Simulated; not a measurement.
Single-point calculation, with input and output: CH₆GeOSn (charge +1)

- system: CH₆GeOSn, charge +1, multiplicity 2
- method: UKS SVWN5/def2-SVP

The geometry comes from this level: PBE0-D4/def2-TZVP. Figures and captions count atoms from 1; the log counts them from 0 in places.

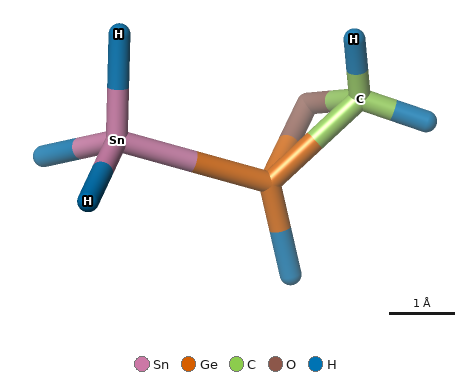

*The structure (stick view, seen at a tilt). Sticks mark near contacts.*

Bond lengths as drawn: C–Ge 1.91 Å, C–H 1.09 Å, C–O 1.41 Å, Ge–H 1.54 Å, Ge–O 1.85 Å, Ge–Sn 2.58 Å and H–Sn 1.70 to 1.71 Å.

**The input**
```yaml
crystal:
  periodic: [false, false, false]
  atoms:
    - {symbol: Sn, position_ang: [-1.281392, 1.090008, -0.997128]}
    - {symbol: Ge, position_ang: [-0.213379, -0.772582, 0.438492]}
    - {symbol: C, position_ang: [1.597743, -0.634634, 1.044110]}
    - {symbol: O, position_ang: [1.453765, -1.195851, -0.243014]}
    - {symbol: H, position_ang: [-1.702341, 0.481152, -2.531864]}
    - {symbol: H, position_ang: [-2.682387, 1.685930, -0.227720]}
    - {symbol: H, position_ang: [-0.135736, 2.339152, -1.154422]}
    - {symbol: H, position_ang: [-0.967832, -2.067441, 0.776318]}
    - {symbol: H, position_ang: [1.940523, -1.322760, 1.818059]}
    - {symbol: H, position_ang: [2.073936, 0.345826, 1.080168]}
basis:
  gaussian: {orbitals: def2-SVP}
total_charge: 1
magnetization: {spin_polarized: true, initial_magnetization: 1}
hamiltonian: {xc: {name: SVWN5}, pseudopotentials: {relativity: scalar}}
output: {forces: true}
```

Machine: 4 threads of Arm Neoverse V2, 23 GiB of memory available, shared host.

Launched with:
```bash
dft run in.yaml --threads 4 --pin off --events-out ev --progress --plain --max-ram 10444MiB
```

**Output**
```
Functional definition: SVWN5
  name "SVWN5"
  cite "Dirac, Proc. Camb. Phil. Soc. 26, 376 (1930) doi:10.1017/S0305004100016108"
  cite "Slater, Phys. Rev. 81, 385 (1951) doi:10.1103/PhysRev.81.385"
  cite "Vosko, Wilk & Nusair, Can. J. Phys. 58, 1200 (1980) doi:10.1139/p80-159"
  exchange = slater_x
  correlation = vwn5_c
1291 factors; their error is unknown
mean field evaluation 1: about -65833.2891 eV, gradient 6.8e1 eV
mean field evaluation 2: about -65287.8586 eV, gradient 2.1e2 eV
mean field evaluation 4: about -65845.0613 eV, gradient 4.7e1 eV
mean field evaluation 8: about -65859.0011 eV, gradient 4.8e0 eV
mean field evaluation 16: about -65859.1650 eV, gradient 1.1e-1 eV
mean field evaluation 32: about -65859.1651 eV, gradient 4.0e-6 eV
mean field evaluation 64: about -65859.1032 eV, gradient 3.6e-1 eV
mean field -65859.16506347 eV, -2420.2796751370 hartree, gradient 4.0e-6 eV, S^2 0.751716; 8 other end points of the search recorded, 0 dependent functions left out
the calculation of the forces begins
reference -65859.16510532 eV, -2420.2796766752 hartree; 37, 36 occupied and 79, 80 virtual orbitals, 1291 factors
Total energy: -65859.16510532 eV, -2420.2796766752 hartree
Relativity: scalar
Atom 0 at    -1.281392     1.090008    -0.997128 Å, force    -0.347297     1.217509    -0.106620 eV/Å
Atom 1 at    -0.213379    -0.772582     0.438492 Å, force    -2.043693     0.118341    -0.744801 eV/Å
Atom 2 at     1.597743    -0.634634     1.044110 Å, force     1.744757    -0.896180    -1.774895 eV/Å
Atom 3 at     1.453765    -1.195851    -0.243014 Å, force     0.132143    -0.082370     1.941190 eV/Å
Atom 4 at    -1.702341     0.481152    -2.531864 Å, force     0.125281    -0.503521    -0.047815 eV/Å
Atom 5 at    -2.682387     1.685930    -0.227720 Å, force     0.024364    -0.171441     0.195235 eV/Å
Atom 6 at    -0.135736     2.339152    -1.154422 Å, force     0.194038    -0.076887     0.098117 eV/Å
Atom 7 at    -0.967832    -2.067441     0.776318 Å, force     0.138069    -0.208940    -0.126766 eV/Å
Atom 8 at     1.940523    -1.322760     1.818059 Å, force     0.301262    -0.517433     0.494519 eV/Å
Atom 9 at     2.073936     0.345826     1.080168 Å, force    -0.268925     1.120922     0.071835 eV/Å
Dipole moment:     0.248581    -0.171691     0.563690 e Å
```

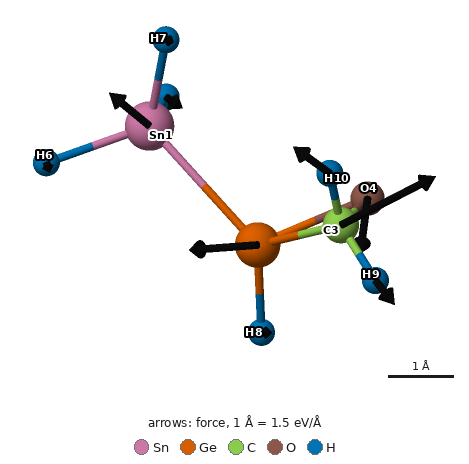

*Forces on the atoms as black arrows (ball-and-stick view, seen at a tilt; atoms are numbered from 1 in the order of the input).*

The largest act on C3 (2.65 eV/Å); Ge2 (2.18 eV/Å); O4 (1.95 eV/Å); Sn1 (1.27 eV/Å), among others. The geometry is not a stationary point of this energy.

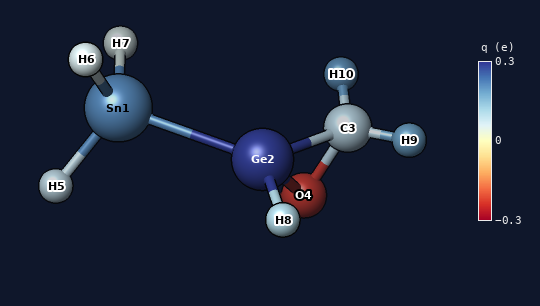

*Mulliken charges, as the colour of each atom (ball-and-stick view, seen at a tilt; atoms are numbered from 1 in the order of the input; Mulliken charges depend strongly on the basis).*

By element: Sn +0.21, Ge +0.29, C +0.08, O −0.23 and H +0.04 to +0.19 e.

**Summary**

| quantity | value |
| --- | --- |
| outcome | converged |
| total energy | −65859.1651 eV |
| ⟨S²⟩ | 0.752 |
| SCF solution under orbital rotations | stable |
| largest force (length of the vector) | 2.645 eV/Å |
| wall time | 2.7 s (CPU time 9.6 s) |
| peak memory | 0.29 GiB |
